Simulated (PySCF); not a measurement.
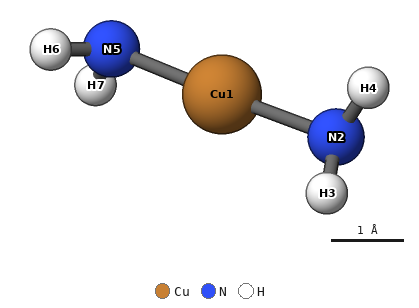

*The structure (ball-and-stick view, seen at a tilt; atoms are numbered from 1 in the order of the input). Sticks mark near contacts.*

Bond lengths as drawn: Cu–N 1.93 Å and H–N 1.01 Å.

## Run report: CuN₂H₄ (charge −1), property calculation

CuN₂H₄, charge −1, computed with BMK/ccECP-aug-cc-pVDZ, RKS, core potentials ccecp (PySCF 2.14.0).

The geometry was optimised with HF/LANL2TZ.

**Input (run.py)**
```python
from pyscf import gto, dft

molecule = gto.Mole()
molecule.atom = [
    ('Cu', (-0.106833, -0.156821, 0.033713)),
    ('N', (-0.247940, -0.022902, 1.954646)),
    ('H', (0.088171, 0.843900, 2.342096)),
    ('H', (0.241453, -0.736143, 2.470673)),
    ('N', (-0.024106, -0.353260, -1.885245)),
    ('H', (0.805090, 0.027138, -2.312051)),
    ('H', (-0.784995, 0.069396, -2.392109)),
]
molecule.spin = 0
molecule.basis = 'ccecp-aug-cc-pvdz'
molecule.max_memory = 1860
molecule.ecp = 'ccecp'
molecule.verbose = 4
molecule.charge = -1
molecule.build()

mf = dft.RKS(molecule)
mf.xc = 'hyb_mgga_x_bmk,gga_c_bmk'
mf = mf.density_fit()
mf.kernel()
if not mf.converged:
    mf = mf.newton().run(mf.mo_coeff, mf.mo_occ)

e_tot = mf.e_tot
print('E(%s) = %.9f' % ('BMK', e_tot))
mf.analyze()
quad = mf.quad_moment()
```

Run on 1 thread of Intel Xeon @ 2.50GHz (Skylake/Cascade Lake), 189 GiB of memory available, shared host.

Launched with:
```bash
OMP_NUM_THREADS=1 python run.py
```

**Output**
```
PySCF version 2.14.0

[INPUT] num. atoms = 7
[INPUT] num. electrons = 34
[INPUT] charge = -1
[INPUT] spin (= nelec alpha-beta = 2S) = 0
[INPUT] symmetry False subgroup None
[INPUT] Mole.unit = angstrom
[INPUT] Symbol           X                Y                Z      unit          X                Y                Z       unit  Magmom
[INPUT]  1 Cu    -0.106833000000  -0.156821000000   0.033713000000 AA   -0.201885111066  -0.296348740580   0.063708336837 Bohr   0.0
[INPUT]  2 N     -0.247940000000  -0.022902000000   1.954646000000 AA   -0.468538695325  -0.043278507705   3.693745610477 Bohr   0.0
[INPUT]  3 H      0.088171000000   0.843900000000   2.342096000000 AA    0.166619042129   1.594739876520   4.425919997439 Bohr   0.0
[INPUT]  4 H      0.241453000000  -0.736143000000   2.470673000000 AA    0.456280041955  -1.391108658516   4.668895313358 Bohr   0.0
[INPUT]  5 N     -0.024106000000  -0.353260000000  -1.885245000000 AA   -0.045553737959  -0.667564650764  -3.562596727706 Bohr   0.0
[INPUT]  6 H      0.805090000000   0.027138000000  -2.312051000000 AA    1.521399605626   0.051283387568  -4.369143176027 Bohr   0.0
[INPUT]  7 H     -0.784995000000   0.069396000000  -2.392109000000 AA   -1.483425559153   0.131139434140  -4.520430870107 Bohr   0.0

nuclear repulsion = 85.4386219910303
number of shells = 52
number of NR pGTOs = 470
number of NR cGTOs = 134
basis = ccecp-aug-cc-pvdz
ecp = ccecp

******** <class 'pyscf.df.df_jk.DFRKS'> ********
method = DFRKS
initial guess = minao
damping factor = 0
level_shift factor = 0
DIIS = <class 'pyscf.scf.diis.CDIIS'>
diis_start_cycle = 1
diis_space = 8
diis_damp = 0
SCF conv_tol = 1e-09
SCF conv_tol_grad = None
SCF max_cycles = 50
direct_scf = False
XC library pyscf.dft.libxc version 7.0.0
    S. Lehtola, C. Steigemann, M. J.T. Oliveira, and M. A.L. Marques.,  SoftwareX 7, 1–5 (2018)
XC functionals = hyb_mgga_x_bmk,gga_c_bmk
radial grids:
    Treutler-Ahlrichs [JCP 102, 346 (1995); DOI:10.1063/1.469408] (M4) radial grids

becke partition: Becke, JCP 88, 2547 (1988); DOI:10.1063/1.454033
pruning grids: <function nwchem_prune>
grids dens level: 3
symmetrized grids: False
atomic radii adjust function: <function treutler_atomic_radii_adjust>
small_rho_cutoff = 0
Set gradient conv threshold to 3.16228e-05
Initial guess from minao.
tot grids = 87680
******** <class 'pyscf.df.df.DF'> ********
auxbasis = None
ETB for H: l = 0, exps = 0.08136 * 2^n , n = 0..9
ETB for H: l = 1, exps = 0.16456454539177023 * 2^n , n = 0..5
ETB for H: l = 2, exps = 0.33286 * 2^n , n = 0..2
ETB for Cu: l = 0, exps = 0.026 * 2^n , n = 0..12
ETB for Cu: l = 1, exps = 0.0322490309931942 * 2^n , n = 0..12
ETB for Cu: l = 2, exps = 0.04 * 2^n , n = 0..12
ETB for Cu: l = 3, exps = 0.06 * 2^n , n = 0..11
ETB for Cu: l = 4, exps = 0.09 * 2^n , n = 0..10
ETB for Cu: l = 5, exps = 0.3726949154469376 * 2^n , n = 0..6
ETB for Cu: l = 6, exps = 1.54335 * 2^n , n = 0..2
ETB for N: l = 0, exps = 0.140098 * 2^n , n = 0..8
ETB for N: l = 1, exps = 0.14324759636377846 * 2^n , n = 0..8
ETB for N: l = 2, exps = 0.146468 * 2^n , n = 0..8
ETB for N: l = 3, exps = 0.31224323584026603 * 2^n , n = 0..4
ETB for N: l = 4, exps = 0.665646 * 2^n , n = 0..1

WARN: Even tempered Gaussians are generated as DF auxbasis for  H Cu N

init E= -216.995968941046
  HOMO = 0.0219885921470091  LUMO = 0.0389975505552194  gap/eV = 0.46284
cycle= 1 E= -186.114245226354  delta_E= 30.9  |g|= 9.94  |ddm|=   38
  HOMO = -2.51912011699434  LUMO = -2.5180111537842  gap/eV = 0.03018
cycle= 2 E= -119.366362432497  delta_E= 66.7  |g|= 15.6  |ddm|= 40.9
  HOMO = -0.961984677720002  LUMO = -0.797631941269087  gap/eV = 4.47227
cycle= 3 E= -212.000132006664  delta_E= -92.6  |g|= 7.47  |ddm|= 17.9
  HOMO = -0.332819994564596  LUMO = -0.202780058750248  gap/eV = 3.53857
cycle= 4 E= -211.848023887907  delta_E= 0.152  |g|= 5.96  |ddm|= 10.8
  HOMO = -0.449925761590116  LUMO = -0.228170528605274  gap/eV = 6.03427
cycle= 5 E= -215.467498327747  delta_E= -3.62  |g|= 4.69  |ddm|= 9.15
  HOMO = -0.0505785939291196  LUMO = 0.0829975926969455  gap/eV = 3.63479
cycle= 6 E= -217.739598898204  delta_E= -2.27  |g|= 0.447  |ddm|= 4.98
  HOMO = -0.0146331666665827  LUMO = 0.100872476259077  gap/eV = 3.14307
cycle= 7 E= -217.784640132806  delta_E= -0.045  |g|= 0.19  |ddm|= 1.79
  HOMO = -0.0301651622717491  LUMO = 0.100648751060406  gap/eV = 3.55963
cycle= 8 E= -217.794181209885  delta_E= -0.00954  |g|= 0.0997  |ddm|= 0.525
  HOMO = -0.0406539361200311  LUMO = 0.100381037815106  gap/eV = 3.83776
cycle= 9 E= -217.7989081392  delta_E= -0.00473  |g|= 0.0731  |ddm|= 0.441
  HOMO = -0.0278879925450042  LUMO = 0.100918449650272  gap/eV = 3.50500
cycle= 10 E= -217.80069328572  delta_E= -0.00179  |g|= 0.0592  |ddm|= 0.235
  HOMO = -0.0292076047186134  LUMO = 0.101235859820247  gap/eV = 3.54955
cycle= 11 E= -217.801293697713  delta_E= -0.0006  |g|= 0.0158  |ddm|= 0.141
  HOMO = -0.0310369119023681  LUMO = 0.101323089344755  gap/eV = 3.60170
cycle= 12 E= -217.801495675062  delta_E= -0.000202  |g|= 0.0091  |ddm|= 0.126
  HOMO = -0.0305350863140799  LUMO = 0.101371396236344  gap/eV = 3.58936
cycle= 13 E= -217.801551628278  delta_E= -5.6e-05  |g|= 0.00637  |ddm|= 0.0431
  HOMO = -0.0308851297505335  LUMO = 0.101371523873238  gap/eV = 3.59889
cycle= 14 E= -217.801578537638  delta_E= -2.69e-05  |g|= 0.00586  |ddm|= 0.042
  HOMO = -0.0309163760944662  LUMO = 0.101363195049013  gap/eV = 3.59951
cycle= 15 E= -217.80158995697  delta_E= -1.14e-05  |g|= 0.0021  |ddm|= 0.0273
  HOMO = -0.0308003961967076  LUMO = 0.10135433610787  gap/eV = 3.59611
cycle= 16 E= -217.801591198358  delta_E= -1.24e-06  |g|= 0.000607  |ddm|= 0.00808
  HOMO = -0.0308570857356969  LUMO = 0.101352738401773  gap/eV = 3.59761
cycle= 17 E= -217.801591381013  delta_E= -1.83e-07  |g|= 0.00032  |ddm|= 0.00166
  HOMO = -0.0308297176101862  LUMO = 0.101349211964467  gap/eV = 3.59677
cycle= 18 E= -217.801591517639  delta_E= -1.37e-07  |g|= 0.000217  |ddm|= 0.00163
  HOMO = -0.0308365609486154  LUMO = 0.101348912422048  gap/eV = 3.59695
cycle= 19 E= -217.801591563669  delta_E= -4.6e-08  |g|= 8.02e-05  |ddm|= 0.00135
  HOMO = -0.030830183912296  LUMO = 0.101349913775338  gap/eV = 3.59680
cycle= 20 E= -217.801591567319  delta_E= -3.65e-09  |g|= 1.93e-05  |ddm|= 0.000417
  HOMO = -0.0308328489741561  LUMO = 0.101350094434171  gap/eV = 3.59688
cycle= 21 E= -217.801591567503  delta_E= -1.84e-10  |g|= 1.8e-05  |ddm|= 7.67e-05
  HOMO = -0.0308296524909526  LUMO = 0.1013501385853  gap/eV = 3.59680
```

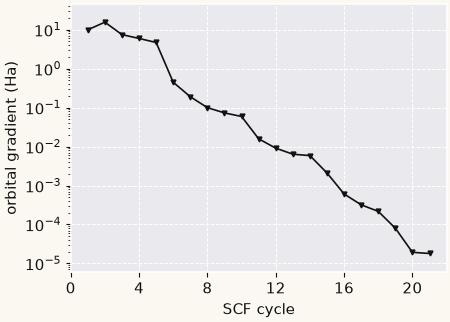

*Convergence of the self-consistent field: orbital gradient against the SCF cycle.*

The residual falls almost steadily, with no more than small rises.

```
Extra cycle  E= -217.801591567447  delta_E= 5.56e-11  |g|= 3.87e-05  |ddm|= 5.04e-05
converged SCF energy = -217.801591567447
E(BMK) = -217.801591567
**** SCF Summaries ****
Total Energy =                        -217.801591567447389
Nuclear Repulsion Energy =              85.438621991030260
One-electron Energy =                 -564.124211088427955
Two-electron Energy =                  260.883997529950307
Two-electron Coulomb Energy =          285.409127782576888
DFT Exchange-Correlation Energy =      -24.525130252626596
HOMO-LUMO gap [eV] =                     3.596795319018853
**** MO energy ****
MO #1   energy= -4.41337003469534  occ= 2
MO #2   energy= -2.73991306790884  occ= 2
MO #3   energy= -2.72280430559274  occ= 2
MO #4   energy= -2.72261946529546  occ= 2
MO #5   energy= -0.656613997260961 occ= 2
MO #6   energy= -0.651918901386244 occ= 2
MO #7   energy= -0.277427666934153 occ= 2
MO #8   energy= -0.276407932561124 occ= 2
MO #9   energy= -0.208354490099901 occ= 2
MO #10  energy= -0.201145316860006 occ= 2
MO #11  energy= -0.193539394008748 occ= 2
MO #12  energy= -0.146689485722884 occ= 2
MO #13  energy= -0.124354474799139 occ= 2
MO #14  energy= -0.123610280425518 occ= 2
MO #15  energy= -0.0999017419896626 occ= 2
MO #16  energy= -0.092179511551465 occ= 2
MO #17  energy= -0.0308296524909526 occ= 2
MO #18  energy= 0.1013501385853    occ= 0
MO #19  energy= 0.125610737672393  occ= 0
MO #20  energy= 0.136524300606783  occ= 0
MO #21  energy= 0.137023891550551  occ= 0
MO #22  energy= 0.182012108792632  occ= 0
MO #23  energy= 0.205207433823682  occ= 0
MO #24  energy= 0.206067198589279  occ= 0
MO #25  energy= 0.210112730924183  occ= 0
MO #26  energy= 0.223139807568186  occ= 0
MO #27  energy= 0.234216671518412  occ= 0
MO #28  energy= 0.23757400278862   occ= 0
MO #29  energy= 0.260575353575459  occ= 0
MO #30  energy= 0.261062374319127  occ= 0
MO #31  energy= 0.283588227370019  occ= 0
MO #32  energy= 0.30607381674098   occ= 0
MO #33  energy= 0.306734429061817  occ= 0
MO #34  energy= 0.320774847523929  occ= 0
MO #35  energy= 0.358416226049568  occ= 0
MO #36  energy= 0.409003124870335  occ= 0
MO #37  energy= 0.425437685602455  occ= 0
MO #38  energy= 0.430499006002401  occ= 0
MO #39  energy= 0.440291157910043  occ= 0
MO #40  energy= 0.44520986833271   occ= 0
MO #41  energy= 0.458096022303232  occ= 0
MO #42  energy= 0.462821743201978  occ= 0
MO #43  energy= 0.468499760102077  occ= 0
MO #44  energy= 0.476545641273582  occ= 0
MO #45  energy= 0.48848084207883   occ= 0
MO #46  energy= 0.493461646081168  occ= 0
MO #47  energy= 0.49615692567332   occ= 0
MO #48  energy= 0.538457890589196  occ= 0
MO #49  energy= 0.549381533318197  occ= 0
MO #50  energy= 0.561990732608421  occ= 0
MO #51  energy= 0.5736339069572    occ= 0
MO #52  energy= 0.575103715472558  occ= 0
MO #53  energy= 0.581993284108523  occ= 0
MO #54  energy= 0.674392460149256  occ= 0
MO #55  energy= 0.691010396679695  occ= 0
MO #56  energy= 0.696942206513186  occ= 0
MO #57  energy= 0.739998892419459  occ= 0
MO #58  energy= 0.743291615877644  occ= 0
MO #59  energy= 0.75733337336418   occ= 0
MO #60  energy= 0.794345610649264  occ= 0
MO #61  energy= 0.80509423765019   occ= 0
MO #62  energy= 0.842968186657914  occ= 0
MO #63  energy= 0.874749425283618  occ= 0
MO #64  energy= 0.896319925531938  occ= 0
MO #65  energy= 0.921430241729315  occ= 0
MO #66  energy= 0.963957121176201  occ= 0
MO #67  energy= 0.997431035688024  occ= 0
MO #68  energy= 1.03061955650228   occ= 0
MO #69  energy= 1.05093693752494   occ= 0
MO #70  energy= 1.09580855347064   occ= 0
MO #71  energy= 1.1883508947352    occ= 0
MO #72  energy= 1.23656173318313   occ= 0
MO #73  energy= 1.25209056342877   occ= 0
MO #74  energy= 1.26187880304702   occ= 0
MO #75  energy= 1.26879574794549   occ= 0
MO #76  energy= 1.34318591192357   occ= 0
MO #77  energy= 1.35451545389653   occ= 0
MO #78  energy= 1.35550998760306   occ= 0
MO #79  energy= 1.41755526218713   occ= 0
MO #80  energy= 1.43193913295482   occ= 0
MO #81  energy= 1.43556711012481   occ= 0
MO #82  energy= 1.47334308314132   occ= 0
MO #83  energy= 1.68614188833258   occ= 0
MO #84  energy= 1.90711441873151   occ= 0
MO #85  energy= 2.09761592232511   occ= 0
MO #86  energy= 2.12161746562052   occ= 0
MO #87  energy= 2.13352957867195   occ= 0
MO #88  energy= 2.16847348580712   occ= 0
MO #89  energy= 2.17920404766585   occ= 0
MO #90  energy= 2.27820220485673   occ= 0
MO #91  energy= 2.28913930514035   occ= 0
MO #92  energy= 2.34098284373257   occ= 0
MO #93  energy= 2.34540372839977   occ= 0
MO #94  energy= 2.35764402068058   occ= 0
MO #95  energy= 2.44325168998635   occ= 0
MO #96  energy= 2.49326833829826   occ= 0
MO #97  energy= 2.51885999391922   occ= 0
MO #98  energy= 2.52969355271682   occ= 0
MO #99  energy= 2.53032986921694   occ= 0
MO #100 energy= 2.58651636657472   occ= 0
MO #101 energy= 2.62601009745919   occ= 0
MO #102 energy= 2.62859803181207   occ= 0
MO #103 energy= 2.64435754359323   occ= 0
MO #104 energy= 2.67284698717051   occ= 0
MO #105 energy= 2.761577503577     occ= 0
MO #106 energy= 2.79994660162668   occ= 0
MO #107 energy= 2.83351063698311   occ= 0
MO #108 energy= 2.86212376363792   occ= 0
MO #109 energy= 2.88368799803835   occ= 0
MO #110 energy= 2.98494205977529   occ= 0
MO #111 energy= 3.00547687196671   occ= 0
MO #112 energy= 3.08342220526643   occ= 0
MO #113 energy= 3.10313285000916   occ= 0
MO #114 energy= 3.11246680746962   occ= 0
MO #115 energy= 3.13554507525374   occ= 0
MO #116 energy= 3.17059248216049   occ= 0
MO #117 energy= 3.18286303844676   occ= 0
MO #118 energy= 3.20384710807579   occ= 0
MO #119 energy= 3.24382518889416   occ= 0
MO #120 energy= 3.39669472583409   occ= 0
MO #121 energy= 3.51257807021824   occ= 0
MO #122 energy= 3.54587315268623   occ= 0
MO #123 energy= 3.56758723289867   occ= 0
MO #124 energy= 3.58408669195962   occ= 0
MO #125 energy= 4.1387671849215    occ= 0
MO #126 energy= 4.51204917967685   occ= 0
MO #127 energy= 8.35232852626132   occ= 0
MO #128 energy= 8.35301439084266   occ= 0
MO #129 energy= 8.36013031936947   occ= 0
MO #130 energy= 8.36283453102623   occ= 0
MO #131 energy= 8.49304320972565   occ= 0
MO #132 energy= 8.49527245468203   occ= 0
MO #133 energy= 8.68304206717622   occ= 0
MO #134 energy= 16.1567249333783   occ= 0
 ** Mulliken pop on meta-lowdin orthogonal AOs  **
 ** Mulliken pop  **
pop of  0 Cu 3s           1.99977
pop of  0 Cu 4s           1.08498
pop of  0 Cu 5s           0.00448
pop of  0 Cu 6s           0.00151
pop of  0 Cu 7s           0.00262
pop of  0 Cu 3px          1.99846
pop of  0 Cu 3py          1.99846
pop of  0 Cu 3pz          1.99904
pop of  0 Cu 4px          0.01168
pop of  0 Cu 4py          0.01195
pop of  0 Cu 4pz          0.01845
pop of  0 Cu 5px          0.00103
pop of  0 Cu 5py          0.00105
pop of  0 Cu 5pz          0.00258
pop of  0 Cu 6px          0.00520
pop of  0 Cu 6py          0.00536
pop of  0 Cu 6pz          0.00339
pop of  0 Cu 7px          0.00350
pop of  0 Cu 7py          0.00363
pop of  0 Cu 7pz          0.00172
pop of  0 Cu 3dxy         1.98864
pop of  0 Cu 3dyz         1.98180
pop of  0 Cu 3dz^2        1.47843
pop of  0 Cu 3dxz         1.98864
pop of  0 Cu 3dx2-y2      1.98926
pop of  0 Cu 4dxy         0.00187
pop of  0 Cu 4dyz         0.00074
pop of  0 Cu 4dz^2        0.00515
pop of  0 Cu 4dxz         0.00061
pop of  0 Cu 4dx2-y2      0.00181
pop of  0 Cu 5dxy         0.00784
pop of  0 Cu 5dyz         0.00329
pop of  0 Cu 5dz^2        0.00485
pop of  0 Cu 5dxz         0.00315
pop of  0 Cu 5dx2-y2      0.00773
pop of  0 Cu 6dxy         0.00056
pop of  0 Cu 6dyz         0.00507
pop of  0 Cu 6dz^2        0.00418
pop of  0 Cu 6dxz         0.00479
pop of  0 Cu 6dx2-y2      0.00055
pop of  0 Cu 4f-3         0.00000
pop of  0 Cu 4f-2         0.00000
pop of  0 Cu 4f-1         0.00002
pop of  0 Cu 4f+0         0.00007
pop of  0 Cu 4f+1         0.00002
pop of  0 Cu 4f+2         0.00000
pop of  0 Cu 4f+3         0.00000
pop of  0 Cu 5f-3         0.00000
pop of  0 Cu 5f-2         0.00000
pop of  0 Cu 5f-1         0.00003
pop of  0 Cu 5f+0         0.00007
pop of  0 Cu 5f+1         0.00003
pop of  0 Cu 5f+2         0.00000
pop of  0 Cu 5f+3         0.00000
pop of  1 N 2s            1.44412
pop of  1 N 3s            0.00379
pop of  1 N 4s            0.00299
pop of  1 N 2px           1.77319
pop of  1 N 2py           1.15525
pop of  1 N 2pz           1.53127
pop of  1 N 3px           0.00135
pop of  1 N 3py           0.00222
pop of  1 N 3pz           0.00464
pop of  1 N 4px           0.01835
pop of  1 N 4py           0.00073
pop of  1 N 4pz           0.00549
pop of  1 N 3dxy          0.00127
pop of  1 N 3dyz          0.00095
pop of  1 N 3dz^2         0.00077
pop of  1 N 3dxz          0.00116
pop of  1 N 3dx2-y2       0.00074
pop of  1 N 4dxy          0.00042
pop of  1 N 4dyz          0.00073
pop of  1 N 4dz^2         0.00210
pop of  1 N 4dxz          0.00156
pop of  1 N 4dx2-y2       0.00092
pop of  2 H 1s            0.84417
pop of  2 H 2s            0.00265
pop of  2 H 3s            0.00214
pop of  2 H 2px           0.00549
pop of  2 H 2py           0.00078
pop of  2 H 2pz           0.00351
pop of  2 H 3px           0.00273
pop of  2 H 3py           0.00029
pop of  2 H 3pz           0.00211
pop of  3 H 1s            0.84372
pop of  3 H 2s            0.00259
pop of  3 H 3s            0.00209
pop of  3 H 2px           0.00543
pop of  3 H 2py           0.00081
pop of  3 H 2pz           0.00344
pop of  3 H 3px           0.00271
pop of  3 H 3py           0.00016
pop of  3 H 3pz           0.00213
pop of  4 N 2s            1.44405
pop of  4 N 3s            0.00379
pop of  4 N 4s            0.00300
pop of  4 N 2px           1.15076
pop of  4 N 2py           1.78808
pop of  4 N 2pz           1.52108
pop of  4 N 3px           0.00221
pop of  4 N 3py           0.00131
pop of  4 N 3pz           0.00469
pop of  4 N 4px           0.00062
pop of  4 N 4py           0.01881
pop of  4 N 4pz           0.00518
pop of  4 N 3dxy          0.00126
pop of  4 N 3dyz          0.00117
pop of  4 N 3dz^2         0.00071
pop of  4 N 3dxz          0.00105
pop of  4 N 3dx2-y2       0.00070
pop of  4 N 4dxy          0.00041
pop of  4 N 4dyz          0.00163
pop of  4 N 4dz^2         0.00203
pop of  4 N 4dxz          0.00071
pop of  4 N 4dx2-y2       0.00094
pop of  5 H 1s            0.84413
pop of  5 H 2s            0.00265
pop of  5 H 3s            0.00214
pop of  5 H 2px           0.00075
pop of  5 H 2py           0.00559
pop of  5 H 2pz           0.00343
pop of  5 H 3px           0.00024
pop of  5 H 3py           0.00279
pop of  5 H 3pz           0.00210
pop of  6 H 1s            0.84362
pop of  6 H 2s            0.00260
pop of  6 H 3s            0.00209
pop of  6 H 2px           0.00076
pop of  6 H 2py           0.00556
pop of  6 H 2pz           0.00337
pop of  6 H 3px           0.00015
pop of  6 H 3py           0.00276
pop of  6 H 3pz           0.00209
 ** Mulliken atomic charges  **
charge of    0Cu =      0.36194
charge of    1N =     -0.95401
charge of    2H =      0.13614
charge of    3H =      0.13692
charge of    4N =     -0.95419
charge of    5H =      0.13618
charge of    6H =      0.13701

WARN: System has nonzero charge -1; the dipole moment is origin-dependent.
Location of origin: [0. 0. 0.]

Dipole moment(X, Y, Z, Debye):  1.42410,  1.73033, -0.19174
Traceless quadrupole moment (Debye*A):
```

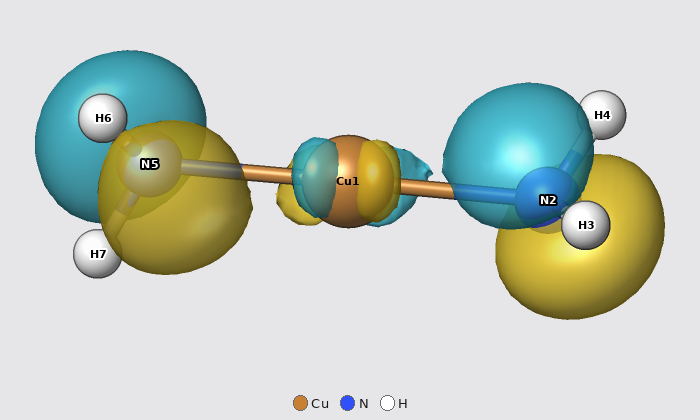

*The HOMO−1 at ±0.15 Å⁻³ᐟ² (yellow and cyan are the two phases), seen face on.*

Its energy is −2.51 eV.

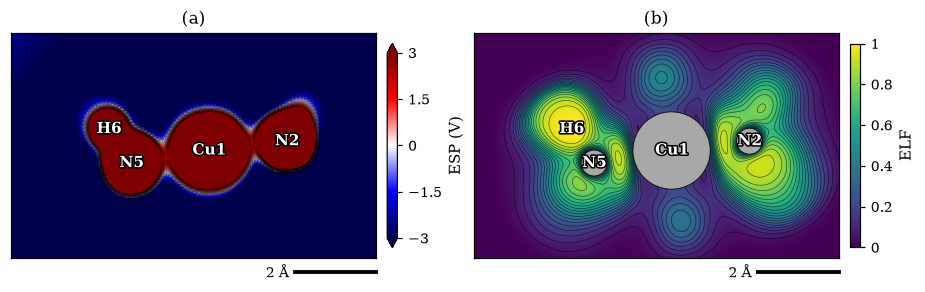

*(a) molecular electrostatic potential; (b) electron localisation function on the plane of atoms Cu1, N5 and H6. Grey discs, where drawn, cover atomic cores.*

Atoms in the plane: Cu, N and H. Cu–N (1.93 Å): the ELF peaks at about 0.90 in the valence shell of N, 0.6 Å from its nucleus, and is about 0.40 at the midpoint. N–H (1.01 Å): the ELF climbs to about 1 towards the hydrogen, as it does in any bond to H (a covalent bond by its length).

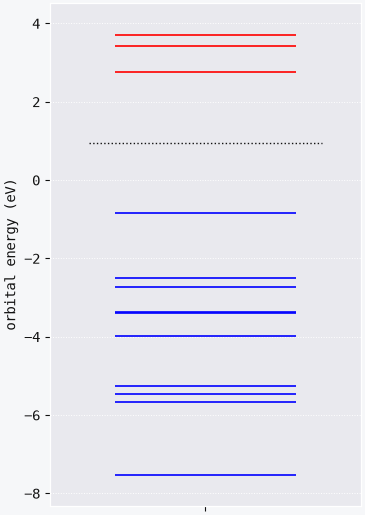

*Orbital energies near the frontier; the dotted line parts filled from empty levels, and levels within 0.02 eV of each other stand side by side.*

Highest filled −0.84 eV, lowest empty 2.76 eV, 3.60 eV apart.

**Summary**

| quantity | value |
| --- | --- |
| outcome | converged |
| total energy | −217.801592 hartree |
| basis functions | 134 |
| HOMO | −0.84 eV |
| LUMO | 2.76 eV |
| wall time | 88 s |
| peak memory | 0.61 GiB |

**Remarks**

Also noted for this run: dipole of an ion depends on the origin.
